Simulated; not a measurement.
# Run report: LaCoSi, single-point calculation

LaCoSi (P4/nmm, 6 atoms in the cell), computed with DFT PBE, scalar-relativistic, plane waves, PAW, spin-polarised.

The structure derives from a Materials Project entry. Figures and captions count atoms from 1; the log counts them from 0 in places.

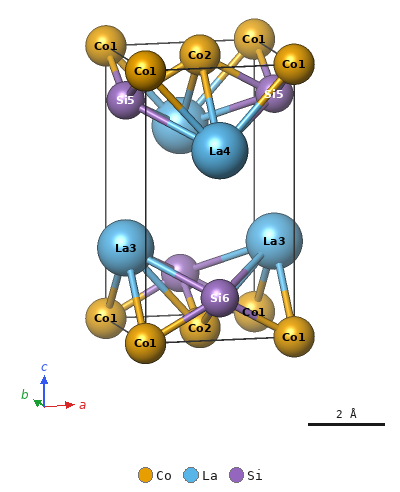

Figure 1. The input geometry (ball-and-stick view of the cell of the calculation, seen slightly off an axis; atoms are numbered from 1 in the order of the input). An atom can appear more than once, as a periodic image.

## Results in brief

| quantity | value |
| --- | --- |
| outcome | converged |
| space group (tolerance 0.01 Å) | P4/nmm (129) |
| electrons treated | 64 |
| free energy | −24028.1607 eV |
| Fermi energy | 12.319 eV |
| gap on the k-point mesh | none (metallic) |
| net moment of the cell | 0.70 μB |
| integrated absolute moment | 1.02 μB |
| pressure | 0.23 GPa |
| largest force (length of the vector) | 0.417 eV/Å |
| hardware | 8 threads of Arm Neoverse V2, 24 GiB of memory available, shared host |
| wall time | 3.8 s (CPU time 25 s) |
| peak memory | 0.68 GiB |

## Notes

The electronic state found may not be the lowest one.

## Input
```yaml
crystal:
  lattice:
    - [4.07462319, 0.0, 0.0]
    - [0.0, 4.07462319, 0.0]
    - [0.0, 0.0, 7.32854582]
  atoms:
    - { symbol: Co, position: [0.0, 0.0, 0.0], spin: 1.5 }
    - { symbol: Co, position: [0.5, 0.5, 0.0], spin: 1.5 }
    - { symbol: La, position: [0.0, 0.5, 0.30481981] }
    - { symbol: La, position: [0.5, 0.0, 0.69518019] }
    - { symbol: Si, position: [0.0, 0.5, 0.84599804] }
    - { symbol: Si, position: [0.5, 0.0, 0.15400196] }
basis:
  ecutwfc: 420
kpoints:
  mp_grid: { grid: [4, 4, 4] }
hamiltonian:
  xc: pbe
scf:
  occupations: { method: gaussian, width: 0.1 }
  lower_state_search: "off"
output:
  forces: true
  stress: true
  eigenvalues: true
  populations: true
magnetization:
  spin_polarized: true
```

Launched with:
```bash
dft run input.yaml --threads 8 --pin off --max-ram 14336MiB --backend cpu --events-out ev --progress --plain --runs-dir out
```

## Output
```
La: projections on atomic orbitals take those of the free atom [Kr 4d10] 4f0 5s2 5p6 5d1 6s2, of charge +0.00 (hamiltonian.pseudopotentials.projection_atoms); the dataset's partial waves leave at most 1.9e-5 of an orbital's norm unspanned inside its sphere
Engine: dft, aarch64-unknown-linux-gnu
Pseudopotentials: kind: paw
Pseudopotential: Co, paw, valence charge 17, recommended cutoff 420 eV (normal), Co.paw
Pseudopotential: La, paw, valence charge 11, recommended cutoff 420 eV (normal), La.paw
Pseudopotential: Si, paw, valence charge 4, recommended cutoff 420 eV (normal), Si.paw
Functional definition: PBE
  parameter kappa = 0.804
  parameter beta = 0.06672455060314922
  exchange = pbe_x(kappa = kappa, mu = beta*pi^2/3)
  correlation = pbe_c(beta = beta)
Crystal: 6 atoms, lattice volume = 121.673 Å³
Basis set: ecut = 420 eV, 2393 PW (Γ), exchange–correlation on 60×60×100 points (8 copies of the dense FFT grid, shifted against one another)
Bands: 41, of which v1, the nominal top of the filled ones, is band 32 counted from 1 (31 counted from 0)
Symmetry: 16 space group operations
Space group: P4/nmm (ITA 129), of the structure as read, at distance tolerance 5.0e-5 Å
Magnetic group: BNS 129.411 (UNI 1071), of the structure as read, at distance tolerance 5.0e-5 Å
k-points: 18 of 64
Non-local potential: Co, projectors of the file, l = 0: 3, l = 1: 2, l = 2: 3, l = 3: 1
Non-local potential: La, projectors of the file, l = 0: 3, l = 1: 2, l = 2: 2, l = 3: 3
Non-local potential: Si, projectors of the file, l = 0: 2, l = 1: 2, l = 2: 2
PAW form: soft (Blöchl's): semilocal exchange-correlation on the pseudo side does not see the compensation charge
PAW one-centre angular grid: Co, 590 points (default); XC on 64 Gauss nodes
PAW one-centre angular grid: La, 590 points (default); XC on 64 Gauss nodes
PAW one-centre angular grid: Si, 110 points (default); XC on 64 Gauss nodes
Initial density: superposition of atomic densities (chi_scale 0.1, normalization cell, long waves kept (reshape's long-wave potential 0.10 eV rms))
Starting moments: Σ|m| = 3 μB on 2 of 6 sites
Initial wavefunctions: pseudopotential atomic-orbital guess
Functional: x = pbe(κ = 0.804, μ = 0.2195149727645171), c = pbe(β = 0.06672455060314922)
SCF iter   1: F=—  HF=-24030.510970 eV  |F-HF|=—  |Δ(HF+E_count)|=         —  Δρ=1.43e-1 (↑1.43e-1 ↓7.49e-2)  dr2=4.66e1  dr2_m=1.52e0  M=0.821 μB ∫|m|=2.206 μB  β_m=0.30  ethr=3.10e-3  ⟨swp⟩=6.1  Hψ=6342  notcnv=0
preconditioner: auto → Kerker (q_TF=auto, 2.451 Å⁻¹)  [metal: Δε(μ)=0.019 eV  Ē_g=8.048 eV  σ=0.100 eV  W_gap=0.10  n_scr=36 (ndim 8)  ℏωp=22.3 eV  f_vac=0.000  D(μ)=7.81/eV (n_scr^D=74)]
spin=Collinear: Kerker preconditioning applied to the charge; magnetization (m = ρ↑ − ρ↓) channel mixes plain (no charge-response kernel on spin).
SCF iter   2: F=—  HF=-24032.049697 eV  |F-HF|=—  |Δ(HF+E_count)|=    1.54e0  Δρ=1.64e-1 (↑6.56e-2 ↓1.64e-1)  dr2=5.88e1  dr2_m=2.85e0  M=0.686 μB ∫|m|=0.773 μB  β_m=0.30  ethr=3.10e-3  ⟨swp⟩=5.0  Hψ=4278  notcnv=0  defer=84
SCF iter   3: F=—  HF=-24028.241972 eV  |F-HF|=—  |Δ(HF+E_count)|=    3.81e0  Δρ=2.91e-2 (↑1.57e-2 ↓2.91e-2)  dr2=1.88e0  dr2_m=4.31e-1  M=0.914 μB ∫|m|=1.453 μB  β_m=0.30  ethr=3.10e-3  ⟨swp⟩=4.1  Hψ=3663  notcnv=0  defer=80
SCF iter   4: F=—  HF=-24028.180642 eV  |F-HF|=—  |Δ(HF+E_count)|=   6.13e-2  Δρ=2.06e-2 (↑1.34e-2 ↓2.06e-2)  dr2=9.04e-1  dr2_m=2.66e-1  M=0.876 μB ∫|m|=1.400 μB  β_m=0.30  ethr=2.94e-3  ⟨swp⟩=3.0  Hψ=2081  notcnv=0  defer=93
SCF iter   5: F=—  HF=-24028.147834 eV  |F-HF|=—  |Δ(HF+E_count)|=   3.28e-2  Δρ=1.98e-2 (↑6.61e-3 ↓1.98e-2)  dr2=4.04e-1  dr2_m=1.61e-1  M=0.899 μB ∫|m|=1.318 μB  β_m=0.30  ethr=1.41e-3  ⟨swp⟩=3.4  Hψ=2363  notcnv=0  defer=93
SCF iter   6: F=—  HF=-24028.129686 eV  |F-HF|=—  |Δ(HF+E_count)|=   1.81e-2  Δρ=1.12e-2 (↑1.12e-2 ↓8.47e-3)  dr2=1.59e-2  dr2_m=1.07e-1  M=0.822 μB ∫|m|=1.314 μB  β_m=0.30  ethr=6.31e-4  ⟨swp⟩=2.5  Hψ=1850  notcnv=0  defer=92
SCF iter   7: F=—  HF=-24028.145714 eV  |F-HF|=—  |Δ(HF+E_count)|=   1.60e-2  Δρ=1.23e-2 (↑1.23e-2 ↓4.58e-3)  dr2=8.18e-2  dr2_m=7.46e-2  M=0.776 μB ∫|m|=1.284 μB  β_m=0.30  ethr=2.48e-5  ⟨swp⟩=2.2  Hψ=2860  notcnv=0  defer=93
Mixer restart at iter 7: flushing history
spin-set hold released at iteration 7 (site moments contracting): the magnetisation degrees of freedom join the quasi-Newton model from the next iteration; the mixer history was flushed
SCF iter   8: F=—  HF=-24028.152112 eV  |F-HF|=—  |Δ(HF+E_count)|=   6.40e-3  Δρ=8.55e-3 (↑4.44e-3 ↓8.55e-3)  dr2=1.73e-2  dr2_m=4.65e-2  M=0.792 μB ∫|m|=1.235 μB  β_m=0.42  ethr=2.48e-5  ⟨swp⟩=2.0  Hψ=2165  notcnv=0  defer=93
SCF iter   9: F=—  HF=-24028.161061 eV  |F-HF|=—  |Δ(HF+E_count)|=   8.95e-3  Δρ=1.08e-2 (↑1.08e-2 ↓1.57e-3)  dr2=1.32e-1  dr2_m=3.17e-2  M=0.730 μB ∫|m|=1.211 μB  β_m=0.25  ethr=2.48e-5  ⟨swp⟩=2.1  Hψ=2734  notcnv=0  defer=91
SCF iter  10: F=—  HF=-24028.158582 eV  |F-HF|=—  |Δ(HF+E_count)|=   2.48e-3  Δρ=4.74e-3 (↑1.76e-3 ↓4.74e-3)  dr2=9.62e-3  dr2_m=1.17e-2  M=0.747 μB ∫|m|=1.151 μB  β_m=0.65  ethr=2.48e-5  ⟨swp⟩=2.2  Hψ=2335  notcnv=0  defer=91
SCF iter  11: F=—  HF=-24028.160621 eV  |F-HF|=—  |Δ(HF+E_count)|=   2.04e-3  Δρ=1.00e-3 (↑4.20e-5 ↓1.00e-3)  dr2=1.21e-3  dr2_m=2.78e-4  M=0.710 μB ∫|m|=1.060 μB  β_m=0.63  ethr=1.50e-5  ⟨swp⟩=2.1  Hψ=1987  notcnv=0  defer=86
SCF iter  12: F=—  HF=-24028.160653 eV  |F-HF|=—  |Δ(HF+E_count)|=   3.14e-5  Δρ=3.42e-4 (↑3.42e-4 ↓1.32e-4)  dr2=1.79e-4  dr2_m=2.26e-5  M=0.701 μB ∫|m|=1.039 μB  β_m=0.81  ethr=1.89e-6  ⟨swp⟩=1.6  Hψ=1699  notcnv=0  defer=86
SCF iter  13: F=—  HF=-24028.160682 eV  |F-HF|=—  |Δ(HF+E_count)|=   2.87e-5  Δρ=1.26e-4 (↑1.26e-4 ↓5.87e-5)  dr2=2.73e-5  dr2_m=3.14e-6  M=0.701 μB ∫|m|=1.030 μB  β_m=0.80  ethr=2.80e-7  ⟨swp⟩=1.9  Hψ=1899  notcnv=0  defer=86
SCF iter  14: F=—  HF=-24028.160675 eV  |F-HF|=—  |Δ(HF+E_count)|=   6.88e-6  Δρ=2.34e-5 (↑9.19e-6 ↓2.34e-5)  dr2=3.11e-7  dr2_m=2.53e-7  M=0.701 μB ∫|m|=1.026 μB  β_m=0.90  ethr=4.27e-8  ⟨swp⟩=2.1  Hψ=2164  notcnv=0  defer=86
SCF iter  15: F=—  HF=-24028.160675 eV  |F-HF|=—  |Δ(HF+E_count)|=   4.35e-7  Δρ=1.33e-5 (↑1.30e-5 ↓1.33e-5)  dr2=8.14e-7  dr2_m=3.34e-9  M=0.701 μB ∫|m|=1.024 μB  β_m=0.90  ethr=1.56e-10  ⟨swp⟩=15.2  Hψ=8695  notcnv=0
SCF iter  16: F=—  HF=-24028.160675 eV  |F-HF|=—  |Δ(HF+E_count)|=   2.59e-8  Δρ=8.08e-6 (↑6.86e-6 ↓8.08e-6)  dr2=2.74e-7  dr2_m=7.98e-10  M=0.701 μB ∫|m|=1.024 μB  β_m=0.77  ethr=4.86e-10  ⟨swp⟩=1.2  Hψ=1396  notcnv=0
SCF iter  17: F=-24028.160675 eV  HF=-24028.160675 eV  |F-HF|=1.08e-8  |Δ(HF+E_count)|=   1.03e-8  Δρ=1.95e-6 (↑1.95e-6 ↓1.20e-6)  dr2=1.32e-8  dr2_m=2.29e-10  M=0.701 μB ∫|m|=1.024 μB  ethr=1.56e-10  ⟨swp⟩=3.8  Hψ=4430  notcnv=0
SCF 1 converged in 17 iterations: F = -24028.160675 eV  dr2 = 1.32e-8
  greatest PAW one-centre occupation: 1.000 electrons in one spin orbital (limit 2), on the Co atom at site 1 (counted from 0), in its partial waves of l = 1
```

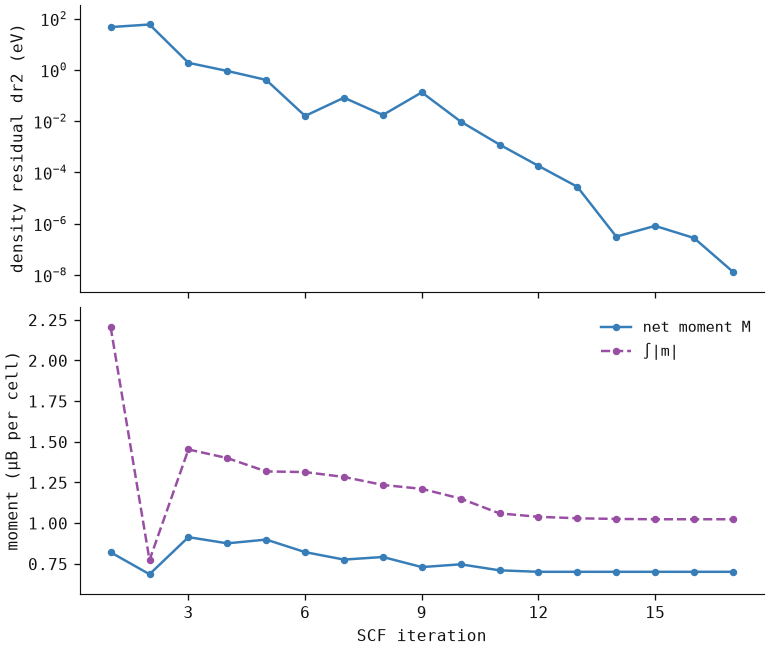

Figure 2. Convergence of the self-consistent field: density residual dr2 and magnetic moment against the SCF iteration. The residual falls unevenly and jumps up by a factor of two or more 3 times on the way down. The net moment goes from 0.8 to 0.7 μB per cell.

```
SCF converged after 17 iterations
Magnetization: 0.7010 μB (32.3505 up, 31.6495 down)
Absolute magnetization: 1.0247 μB (∫|ρ↑−ρ↓|, with the PAW one-centre terms)
Spin contamination: 0.0633 ħ² per cell (⟨S²⟩ above its minimum at these occupations)
Per-site moments (μB) at R_I (Å): [(0.4236381791541839, 0.9607265819075849), (0.4236381791541838, 0.9607265819075849), (-0.016446975623864376, 1.2471482287224238), (-0.016446975623864303, 1.2471482287224236), (-0.007207490955569378, 0.9607265819075849), (-0.007207490955569411, 0.9607265819075849)]
Free energy (F): -24028.160675 eV
Harris-Foulkes:  -24028.160675 eV  (|F-HF|=1.08e-8)
Internal energy: -24028.141717 eV  (E = F + TS)
E sigma→0 (E₀):  -24028.151196 eV
Entropy (-TS):   -0.018958 eV (-3.160 meV/atom)
Fermi energy:    12.319459 eV
--- Per-component energies (eV) ---
  E_band       = -700.433017
  E_kinetic    = 1384.048016
  E_local      = -11341.439436  (includes V_loc(G=0)·N_el)
  E_nonlocal   = 1150.236452
  E_hartree    = 5012.198613
  E_xc         = -711.615493
  E_vxc        = -805.115522  (∫ρ·V_xc dr)
  E_paw        = -14889.957192  (= ΣΔE_a)
  E_vpaw       = -1112.575771  (= ΣTr[D̂ρ^β])
  E_aug_tail   = 0.000201  (compensation charges beyond the density's cutoff)
  E_ewald      = -4631.612878
  E_smearing   = -0.018958  (= −TS)
  E_closure    = 0.000000  (closes the sum)
  Σ components = -24028.160675   (vs F -24028.160675, Δ=0.00e0)
--- Forces (eV/Å), atoms counted from 1 ---
  atom   1  Co     0.00000000     0.00000000     0.00000000
  atom   2  Co     0.00000000     0.00000000    -0.00000000
  atom   3  La     0.00000000     0.00000000     0.12400880
  atom   4  La     0.00000000     0.00000000    -0.12400880
  atom   5  Si     0.00000000     0.00000000    -0.41705658
  atom   6  Si     0.00000000     0.00000000     0.41705658
  max |Σ_I F_I| component: 0.00e0 eV/Å
--- Stress (GPa, compression-positive) ---
       -0.538608       0.000000       0.000000
        0.000000      -0.538608       0.000000
        0.000000       0.000000       1.777041
  P = ⅓ Tr σ = 0.2333 GPa (2.333 kbar)
--- Band table (eV; the first three rows and the last of 36) ---
  k-point 0 ↑: bands = ["-82.7256", "-82.7206", "-46.1457", "-46.1457", "-46.1129", "-46.1129", "-45.7957", "-45.7890", "-20.0158", "-19.9588", "-4.1447", "-3.7014", "-3.6871", "-3.6871", "-3.5516", "-3.5516", "2.8600", "4.7272", "8.1701", "9.0497", "9.1996", "9.2861", "9.2861", "9.9467", "10.0536", "10.0536", "11.2171", "11.2964", "11.2964", "11.4998", "11.5507", "12.2562", "12.5385", "12.6957", "13.4909", "14.0087", "14.0087", "14.1751", "14.3519", "14.3519", "14.6559"]
  k-point 1 ↑: bands = ["-82.7256", "-82.7206", "-46.1457", "-46.1457", "-46.1129", "-46.1129", "-45.7957", "-45.7890", "-20.0141", "-19.9606", "-4.0958", "-3.7627", "-3.6861", "-3.6861", "-3.5527", "-3.5527", "2.9634", "4.7014", "8.0952", "8.7467", "9.2000", "9.2804", "9.2804", "10.0157", "10.0480", "10.0480", "11.2136", "11.3395", "11.3395", "11.4999", "11.5218", "11.7827", "12.7801", "12.9578", "14.0504", "14.0504", "14.0768", "14.1943", "14.3464", "14.3464", "14.6001"]
  k-point 2 ↑: bands = ["-82.7257", "-82.7206", "-46.1457", "-46.1457", "-46.1129", "-46.1129", "-45.7957", "-45.7890", "-20.0123", "-19.9624", "-4.0165", "-3.8541", "-3.6850", "-3.6850", "-3.5538", "-3.5538", "3.0773", "4.6628", "8.0835", "8.4198", "9.2003", "9.2748", "9.2748", "10.0424", "10.0424", "10.0988", "11.2040", "11.3845", "11.3845", "11.4705", "11.4999", "11.5108", "12.9339", "13.1635", "14.0606", "14.0606", "14.2179", "14.4548", "14.4548", "14.4598", "14.4598"]
  k-point 17 ↓: bands = ["-82.2130", "-82.2130", "-45.5686", "-45.5686", "-45.5280", "-45.5280", "-45.4623", "-45.4623", "-19.9424", "-19.9424", "-4.0945", "-4.0945", "-3.9166", "-3.9166", "-3.8084", "-3.8084", "4.6491", "4.6491", "7.5176", "7.5176", "9.6416", "9.6416", "10.1291", "10.1291", "10.7945", "10.7945", "11.0010", "11.0010", "11.2702", "11.2702", "11.3319", "11.3319", "12.7262", "12.7262", "13.4285", "13.4285", "14.4916", "14.4916", "14.5150", "14.5150", "14.6240"]
--- Löwdin populations: 6 sites ---
  site symbol       q [e]    m [muB]
     0     Co     16.5033     0.4216
     1     Co     16.5033     0.4216
     2     La     11.0034    -0.0466
     3     La     11.0034    -0.0466
     4     Si      4.2595    -0.0109
     5     Si      4.2595    -0.0109
  spilling = 0.007307 (of n_electrons = 64.000000)
```

## File populations.tsv
```
# site	symbol	l	j	q_up	q_dn
# orbitals = lowdin
# n_electrons = 64.000000
# spilling = 0.007307
# projection_atom_La: [Kr 4d10] 4f0 5s2 5p6 5d1 6s2
0	Co	0_3S	-	0.984717	0.984812
0	Co	0_4S	-	0.270827	0.264604
0	Co	1_3P	-	2.995937	2.995919
0	Co	2_3D	-	4.210973	3.795508
1	Co	0_3S	-	0.984717	0.984812
1	Co	0_4S	-	0.270827	0.264604
1	Co	1_3P	-	2.995937	2.995919
1	Co	2_3D	-	4.210973	3.795508
2	La	0_5S	-	0.967177	0.967247
2	La	0_6S	-	0.246845	0.254083
2	La	1_5P	-	2.963985	2.964529
2	La	2_5D	-	1.207309	1.238541
2	La	3_4F	-	0.093068	0.100610
3	La	0_5S	-	0.967177	0.967247
3	La	0_6S	-	0.246845	0.254083
3	La	1_5P	-	2.963985	2.964529
3	La	2_5D	-	1.207309	1.238541
3	La	3_4F	-	0.093068	0.100610
4	Si	0_3S	-	0.650602	0.651375
4	Si	1_3P	-	1.473675	1.483843
5	Si	0_3S	-	0.650602	0.651375
5	Si	1_3P	-	1.473675	1.483843
```

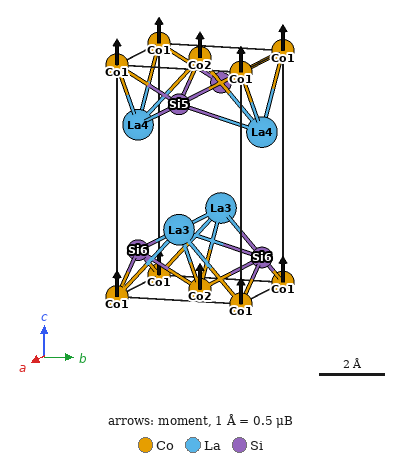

Figure 3. Magnetic moments of the sites as black arrows (ball-and-stick view of the cell of the calculation, seen slightly off an axis; atoms are numbered from 1 in the order of the input); small moments hardly show. The run is collinear, so the axis drawn is arbitrary. Site moments: Co1, Co2 (0.42 μB). They are counted near the atoms and needn't add up to the moment of the cell.

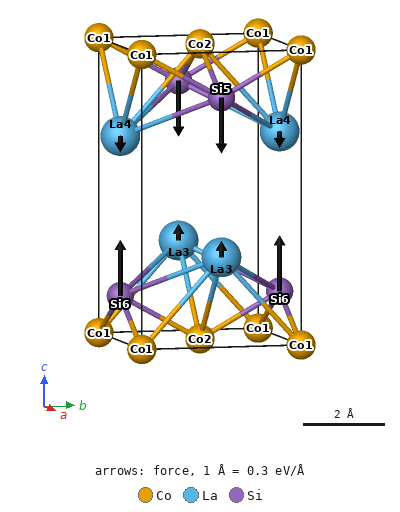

Figure 4. Forces on the atoms as black arrows (ball-and-stick view of the cell of the calculation, seen slightly off an axis; atoms are numbered from 1 in the order of the input). The largest act on Si5, Si6 (0.42 eV/Å). The geometry is not a stationary point of this energy.
